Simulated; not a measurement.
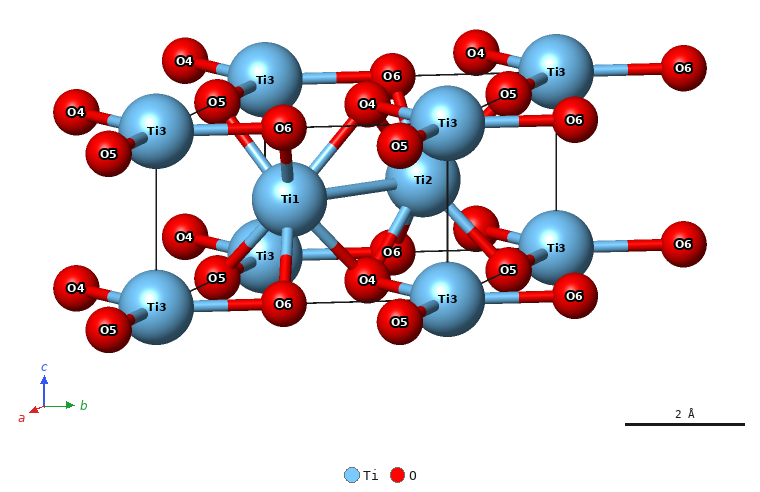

Fig. 1: The input geometry (ball-and-stick view of the cell of the calculation, seen slightly off an axis; bonded neighbours outside the cell are drawn too; atoms are numbered from 1 in the order of the input).

Single-point calculation of TiO

System: TiO (6 atoms in the cell).
Method: DFT PBE+U, scalar-relativistic, plane waves, PAW, PAW set soft_1, Ueff = 4 eV on Ti d, no spin polarisation.

The structure derives from a Materials Project entry. Figures and captions count atoms from 1; the log counts them from 0 in places.

### What the program printed
```
Ti: projections on atomic orbitals take those of the free atom [Ne] 3s2 3p6 3d2 4s2, of charge +0.00 (hamiltonian.pseudopotentials.projection_atoms); the dataset's partial waves leave at most 4.5e-7 of an orbital's norm unspanned inside its sphere
O: projections on atomic orbitals take those of the free atom [He] 2s2 2p4, of charge +0.00 (hamiltonian.pseudopotentials.projection_atoms); the dataset's partial waves leave at most 1.9e-8 of an orbital's norm unspanned inside its sphere
Engine: dft, aarch64-unknown-linux-gnu
Pseudopotentials: kind: paw
Pseudopotential: Ti, paw, valence charge 12, recommended cutoff 420 eV (normal), [file]
Pseudopotential: O, paw, valence charge 6, recommended cutoff 420 eV (normal), [file]
Functional definition: PBE
  parameter kappa = 0.804
  parameter beta = 0.06672455060314922
  exchange = pbe_x(kappa = kappa, mu = beta*pi^2/3)
  correlation = pbe_c(beta = beta)
Crystal: 6 atoms, lattice volume = 64.641 Å³
Basis set: ecut = 520 eV, 1757 PW (Γ), exchange–correlation on 80×80×48 points (8 copies of the dense FFT grid, shifted against one another)
Bands: 33, of which v1, the nominal top of the filled ones, is band 27 counted from 1 (26 counted from 0)
Symmetry: 12 space group operations
Space group: P-62m (ITA 189), of the structure as read, at distance tolerance 4.0e-5 Å
k-points: 96 of 1134 (time reversal used)
Non-local potential: Ti, projectors of the file, l = 0: 3, l = 1: 2, l = 2: 3, l = 3: 1
Non-local potential: O, projectors of the file, l = 0: 2, l = 1: 2, l = 2: 1
PAW form: soft (Blöchl's): semilocal exchange-correlation on the pseudo side does not see the compensation charge
PAW one-centre angular grid: Ti, 590 points (default); XC on 64 Gauss nodes
PAW one-centre angular grid: O, 110 points (default); XC on 64 Gauss nodes
Initial density: superposition of atomic densities (chi_scale 0.1, normalization cell, long waves of neutral atoms under a Hubbard term (reshape's long-wave potential 0.03 eV rms, cloud 2.26 Å wide))
Initial wavefunctions: pseudopotential atomic-orbital guess
Functional: x = pbe(κ = 0.804, μ = 0.2195149727645171), c = pbe(β = 0.06672455060314922)
SCF iter   1: F=—  HF=-9197.077837 eV  |F-HF|=—  |Δ(HF+E_count)|=         —  Δρ=9.22e-2  dr2=1.05e1  ethr=3.10e-3  ⟨swp⟩=4.8  Hψ=10510  notcnv=0
preconditioner: auto → Kerker (q_TF=auto, 2.648 Å⁻¹)  [metal: Δε(μ)=0.035 eV  Ē_g=8.996 eV  σ=0.150 eV  W_gap=0.13  n_scr=26 (ndim 8)  ℏωp=25.3 eV  f_vac=0.000  D(μ)=0.59/eV (n_scr^D=0)]
SCF iter   2: F=—  HF=-9197.115060 eV  |F-HF|=—  |Δ(HF+E_count)|=   3.72e-2  Δρ=6.74e-2  dr2=3.55e0  ethr=3.10e-3  ⟨swp⟩=3.3  Hψ=7243  notcnv=0  defer=36
SCF iter   3: F=—  HF=-9196.932418 eV  |F-HF|=—  |Δ(HF+E_count)|=   1.83e-1  Δρ=2.43e-2  dr2=3.98e-1  ethr=3.10e-3  ⟨swp⟩=2.6  Hψ=5013  notcnv=0  defer=67
SCF iter   4: F=—  HF=-9197.088772 eV  |F-HF|=—  |Δ(HF+E_count)|=   1.56e-1  Δρ=1.92e-2  dr2=2.40e-1  ethr=7.37e-4  ⟨swp⟩=3.1  Hψ=6187  notcnv=0  defer=67
SCF iter   5: F=—  HF=-9197.047080 eV  |F-HF|=—  |Δ(HF+E_count)|=   4.17e-2  Δρ=6.11e-3  dr2=2.68e-2  ethr=4.44e-4  ⟨swp⟩=2.8  Hψ=5638  notcnv=0  defer=61
SCF iter   6: F=—  HF=-9197.052138 eV  |F-HF|=—  |Δ(HF+E_count)|=   5.06e-3  Δρ=6.10e-3  dr2=3.67e-2  ethr=4.96e-5  ⟨swp⟩=2.1  Hψ=6073  notcnv=0  defer=61
SCF iter   7: F=—  HF=-9197.049400 eV  |F-HF|=—  |Δ(HF+E_count)|=   2.74e-3  Δρ=3.15e-3  dr2=9.53e-3  ethr=4.96e-5  ⟨swp⟩=2.0  Hψ=3545  notcnv=0  defer=61
SCF iter   8: F=—  HF=-9197.048485 eV  |F-HF|=—  |Δ(HF+E_count)|=   9.14e-4  Δρ=1.02e-3  dr2=9.98e-4  ethr=1.76e-5  ⟨swp⟩=2.0  Hψ=3321  notcnv=0  defer=61
SCF iter   9: F=—  HF=-9197.048348 eV  |F-HF|=—  |Δ(HF+E_count)|=   1.38e-4  Δρ=3.07e-4  dr2=8.35e-5  ethr=1.85e-6  ⟨swp⟩=2.0  Hψ=3390  notcnv=0  defer=61
SCF iter  10: F=—  HF=-9197.048347 eV  |F-HF|=—  |Δ(HF+E_count)|=   2.16e-7  Δρ=4.27e-5  dr2=1.27e-6  ethr=1.55e-7  ⟨swp⟩=2.0  Hψ=4217  notcnv=0  defer=61
SCF iter  11: F=-9197.048347 eV  HF=-9197.048347 eV  |F-HF|=3.40e-8  |Δ(HF+E_count)|=   9.20e-8  Δρ=8.15e-6  dr2=5.44e-8  ethr=1.85e-10  ⟨swp⟩=11.9  Hψ=22982  notcnv=0
SCF 1 converged in 11 iterations: F = -9197.048347 eV  dr2 = 5.44e-8
  Residual-converged pass: ⟨swp⟩=1.1  Hψ=3561  notcnv=0  max |occ|·‖R‖ = 7.1e-9 eV (tolerance 1.0e-8 eV)  dr2=5.44e-8  dr2_onsite=9.60e-9  max |Δocc| = 1.8e-11
  greatest PAW one-centre occupation: 0.999 electrons in one spin orbital (limit 2), on the Ti atom at site 1 (counted from 0), in its partial waves of l = 0
```

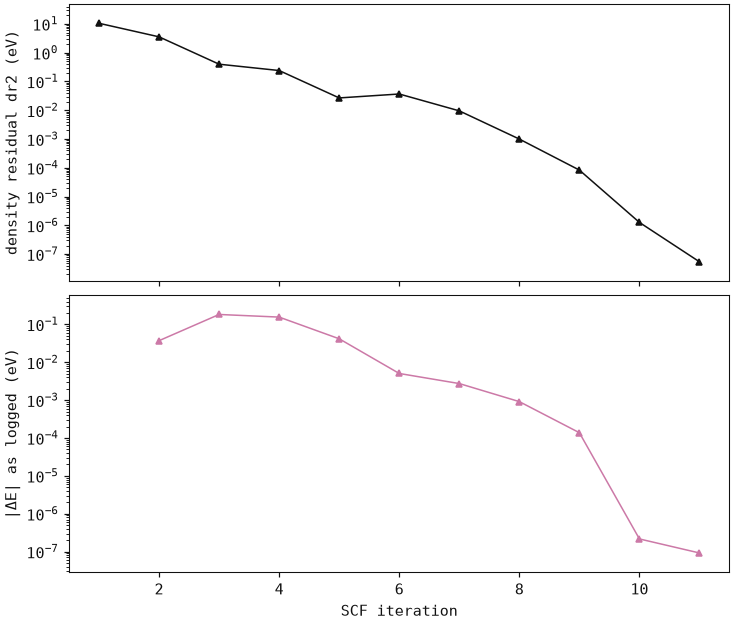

Fig. 2: Convergence of the self-consistent field: density residual dr2 and size of the energy change against the SCF iteration. The residual falls almost steadily, with no more than small rises.

```
SCF converged after 11 iterations
Free energy (F): -9197.048347 eV
Harris-Foulkes:  -9197.048347 eV  (|F-HF|=3.40e-8)
Internal energy: -9197.044415 eV  (E = F + TS)
E sigma→0 (E₀):  -9197.046381 eV
Entropy (-TS):   -0.003933 eV (-0.655 meV/atom)
Fermi energy:    15.306686 eV
--- Per-component energies (eV) ---
  E_band       = -404.076424
  E_kinetic    = 1346.441617
  E_local      = -3264.921544  (includes V_loc(G=0)·N_el)
  E_nonlocal   = 335.679657
  E_hartree    = 1264.998418
  E_xc         = -565.136236
  E_vxc        = -713.275538  (∫ρ·V_xc dr)
  E_hubbard    = 11.142647  (on-site DFT+U / exact-exchange correction)
  E_vhub       = 6.479304  (the Hubbard potential's part of the band-sum identity)
  E_paw        = -3611.000775  (= ΣΔE_a)
  E_vpaw       = -644.477490  (= ΣTr[D̂ρ^β])
  E_aug_tail   = 0.000544  (compensation charges beyond the density's cutoff)
  E_ewald      = -4714.248743
  E_smearing   = -0.003933  (= −TS)
  E_closure    = -0.000000  (closes the sum)
  Σ components = -9197.048347   (vs F -9197.048347, Δ=0.00e0)
--- Forces (eV/Å), atoms counted from 1 ---
  atom   1  Ti     0.00000000     0.00000000     0.00000000
  atom   2  Ti    -0.00000000     0.00000000     0.00000000
  atom   3  Ti    -0.00000000    -0.00000000     0.00000000
  atom   4  O      0.78232116     1.35501999     0.00000000
  atom   5  O     -1.56464231     0.00000000     0.00000000
  atom   6  O      0.78232116    -1.35501999     0.00000000
  max |Σ_I F_I| component: 0.00e0 eV/Å
--- Stress (GPa, compression-positive) ---
        1.071991       0.000000       0.000000
       -0.000000       1.071991       0.000000
        0.000000       0.000000      -9.053048
  P = ⅓ Tr σ = -2.3030 GPa (-23.030 kbar)
--- Band table (eV; the first three rows and the last of 96) ---
  k-point 0: bands = ["-43.6618", "-43.5812", "-43.3813", "-20.1082", "-20.1082", "-19.8831", "-19.8831", "-19.7341", "-19.6963", "-19.6963", "-19.6354", "-19.1128", "-6.2943", "-4.5020", "-4.5020", "6.0437", "7.9383", "7.9383", "8.9627", "8.9627", "9.8610", "10.1714", "11.0050", "11.0050", "11.8653", "14.7246", "15.2017", "15.2017", "15.9442", "15.9442", "16.1710", "16.1710", "17.0475"]
  k-point 1: bands = ["-43.6602", "-43.5799", "-43.3805", "-20.1042", "-20.1042", "-19.8794", "-19.8794", "-19.7546", "-19.6970", "-19.6970", "-19.6505", "-19.1242", "-6.2473", "-4.5099", "-4.5099", "6.1238", "7.9339", "7.9339", "8.9333", "8.9333", "9.5353", "10.2864", "10.9698", "10.9698", "12.0843", "14.8157", "15.1212", "15.1212", "15.9768", "15.9768", "16.2151", "16.2151", "17.1007"]
  k-point 2: bands = ["-43.6555", "-43.5763", "-43.3780", "-20.0930", "-20.0930", "-19.8686", "-19.8686", "-19.8118", "-19.6995", "-19.6995", "-19.6924", "-19.1561", "-6.1145", "-4.5324", "-4.5324", "6.3524", "7.9185", "7.9185", "8.8541", "8.8541", "8.9351", "10.4203", "10.8863", "10.8863", "12.5908", "14.9045", "14.9045", "15.0812", "16.0126", "16.0126", "16.3383", "16.3383", "17.1227"]
  k-point 95: bands = ["-43.5878", "-43.5878", "-43.3547", "-20.0714", "-20.0619", "-20.0619", "-19.8856", "-19.8856", "-19.7528", "-19.7528", "-19.7080", "-19.3299", "-4.9147", "-4.9147", "-4.7548", "7.5379", "7.5379", "8.0678", "8.0678", "8.3249", "8.3408", "9.6015", "10.3495", "10.3495", "13.7233", "14.1812", "14.1812", "16.0095", "16.0095", "16.9981", "17.2161", "17.2161", "17.2486"]
Occupation matrices written to [file]
```

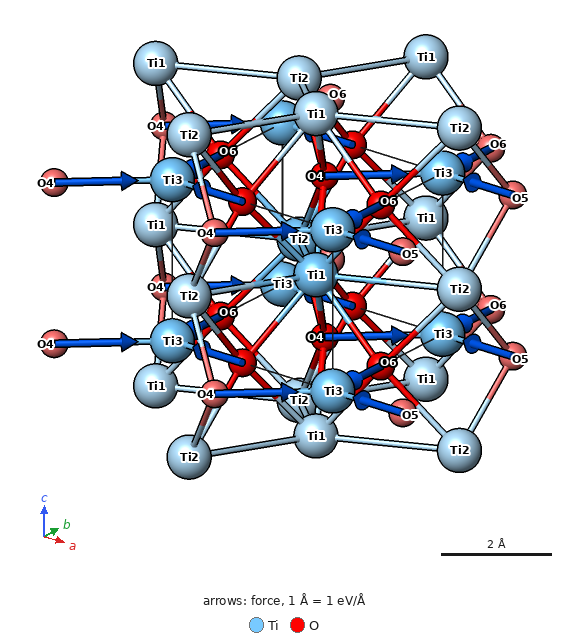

Fig. 3: Forces on the atoms as blue arrows (ball-and-stick view of the cell of the calculation, seen slightly off an axis; neighbours outside the cell are drawn fainter; atoms are numbered from 1 in the order of the input). The largest act on all 3 O atoms (1.56 eV/Å). The geometry is not a stationary point of this energy.

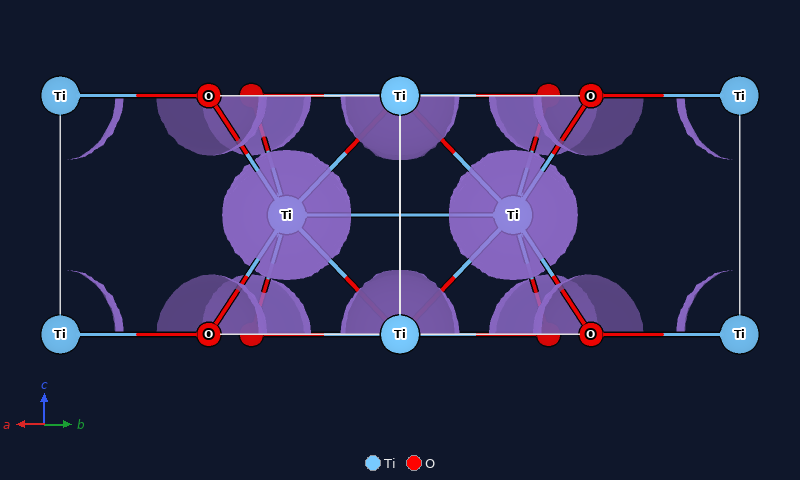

Fig. 4: Isosurface of the valence charge density (pseudo) at 1 e/Å³ (purple), seen along [110]. Sticks mark near contacts. The outline is the cell set on symmetry axes. At this value the density breaks into separate islands; it holds about 70 % of the electrons treated as valence (semicore included). It is pinched off along the Ti–O (2.11 Å), Ti–Ti (2.87 Å) and Ti–O (2.17 Å) contacts. On the grid the lowest density along these lines, outside the cores, is 0.46 e/Å³ (Ti–O, 2.11 Å), 0.18 e/Å³ (Ti–Ti, 2.87 Å) and 0.42 e/Å³ (Ti–O, 2.17 Å). The fields are those of the smooth PAW valence density.

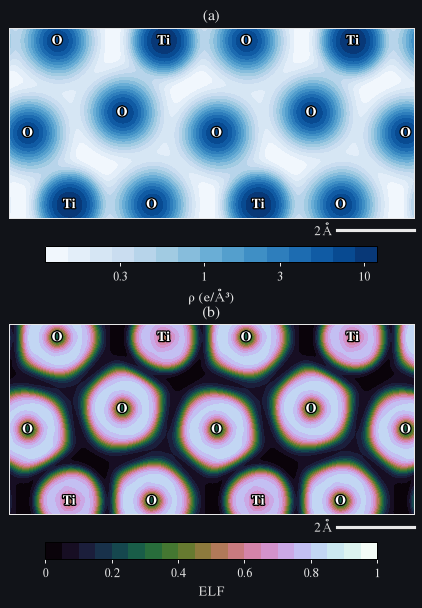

Fig. 5: (a) valence charge density (pseudo); (b) ELF on the (001) plane of the conventional cell. Ti–O (2.17 Å): ρ at the midpoint is about 0.42 e/Å³; the ELF is about 0.15 at the midpoint (no shared pair; the contact is polar). Away from the nuclei the density in this plane falls to 0.1 e/Å³ at its lowest. The strong features right at Ti lie inside the PAW spheres (semicore, d or f shells) and say nothing about bonding.

This output came from the following input.

### Input
```yaml
crystal:
  lattice:
    - [4.9670138766, 0.0, 0.0]
    - [-2.4835069383, 4.3015601981, 0.0]
    - [0.0, 0.0, 3.0254081522]
  atoms:
    - { symbol: Ti, position: [0.6666666667, 0.3333333333, 0.5] }
    - { symbol: Ti, position: [0.3333333333, 0.6666666667, 0.5] }
    - { symbol: Ti, position: [0.0, 0.0, 0.0] }
    - { symbol: O, position: [0.5626213161, 0.5626213161, 0.0] }
    - { symbol: O, position: [0.4373786839, 0.0, 0.0] }
    - { symbol: O, position: [0.0, 0.4373786839, 0.0] }
basis:
  ecutwfc: 520.0
kpoints:
  mp_grid: { grid: [9, 9, 14] }
hamiltonian:
  xc: pbe
  pseudopotentials: { kind: paw, paw: { folder: soft_1 } }
  hubbard: { sites: [{ species: Ti, l: d, u_eff: 4.0 }] }
scf:
  occupations: { method: gaussian, width: 0.15 }
output:
  forces: true
  stress: true
  eigenvalues: true
  write_density: true
  write_potential: true
  elf: true
  volumetric_format: npy
```

Launched with:
```bash
dft run input.yaml --threads 4 --pin off --max-ram 8192MiB --backend cpu --events-out ev --progress --plain --runs-dir out
```

### Key numbers

- outcome: converged
- space group (tolerance 0.01 Å): P-62m (189)
- electrons treated: 54
- free energy: −9197.0483 eV
- Fermi energy: 15.307 eV
- gap on the k-point mesh: none (metallic)
- pressure: −2.30 GPa
- largest force (length of the vector): 1.565 eV/Å
- hardware: 4 threads of Arm Neoverse V1, 24 GiB of memory available, shared host
- wall time: 13 s (CPU time 51 s)
- peak memory: 0.66 GiB
